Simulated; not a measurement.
CH$_{2}$BLiSi: single-point calculation

System: CH$_{2}$BLiSi, SMILES [Li][C]#[Si]B.
Method: RKS r2SCAN-D4/def2-TZVPP.

The geometry is a minimum found at another level. The geometry comes from this level: PBE0-D4/def2-TZVP.

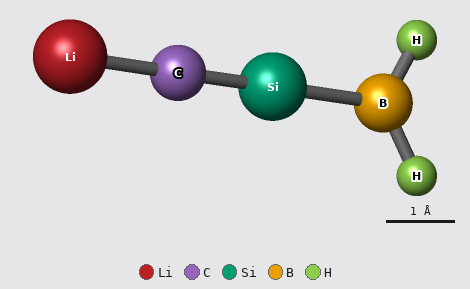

**Figure 1.** The structure as given in the input (ball-and-stick view, seen at a tilt). Sticks mark near contacts. Bond lengths as drawn: B–H 1.19 Å, B–Si 1.94 Å, C–Li 1.89 Å and C–Si 1.66 Å.

### Key numbers

```tsv
quantity	value
outcome	converged
total energy	−9822.3929 eV
mean-field energy	−9822.3661 eV
dispersion energy	−0.0268 eV
SCF solution under orbital rotations	stable
hardware	2 threads of Arm Neoverse V1, 23 GiB of memory available, shared host
wall time	2.9 s (CPU time 5.3 s)
peak memory	0.17 GiB
```

### Input file
```yaml
crystal:
  periodic: [false, false, false]
  atoms:
    - {symbol: Li, position_ang: [0.797764, -3.539726, 1.260915]}
    - {symbol: C, position_ang: [0.408036, -1.802590, 0.636994]}
    - {symbol: Si, position_ang: [0.062456, -0.273939, 0.098850]}
    - {symbol: B, position_ang: [-0.341140, 1.511342, -0.536973]}
    - {symbol: H, position_ang: [-0.279317, 1.746560, -1.704842]}
    - {symbol: H, position_ang: [-0.647789, 2.358351, 0.245045]}
basis:
  gaussian: {orbitals: def2-TZVPP}
hamiltonian: {xc: r2scan, dispersion: d4}
```

Launch command:
```bash
dft run in.yaml --threads 2 --pin off --events-out ev --progress --plain --max-ram 4352MiB
```

### What the program printed
```
Functional definition: r2SCAN
  name "r2SCAN"
  cite "Furness, Kaplan, Ning, Perdew & Sun, J. Phys. Chem. Lett. 11, 8208 (2020) doi:10.1021/acs.jpclett.0c02405"
  cite "Furness, Kaplan, Ning, Perdew & Sun, J. Phys. Chem. Lett. 11, 9248 (2020) doi:10.1021/acs.jpclett.0c03077"
  parent r2scan
  parameter k0 = 0.174
  parameter k1 = 0.065
  parameter a1 = 4.9479
  exchange = r2scan_x(k0 = k0, k1 = k1, a1 = a1)
  correlation = r2scan_c
900 factors; their error is unknown
mean field evaluation 1: about -9799.8534 eV, gradient 8.9e1 eV
mean field evaluation 2: about -9652.4029 eV, gradient 1.6e2 eV
mean field evaluation 4: about -9818.0369 eV, gradient 3.4e1 eV
mean field evaluation 8: about -9822.3831 eV, gradient 5.2e-1 eV
mean field evaluation 16: about -9822.3661 eV, gradient 1.2e-4 eV
mean field -9822.36606993 eV, -360.9652952309 hartree, gradient 1.3e-5 eV, S^2 0.000000; 0 other end points of the search recorded, 0 dependent functions left out
reference -9822.36608812 eV, -360.9652958996 hartree; 15, 15 occupied and 136, 136 virtual orbitals, 900 factors
Total energy: -9822.39292772 eV, -360.9662822366 hartree
```
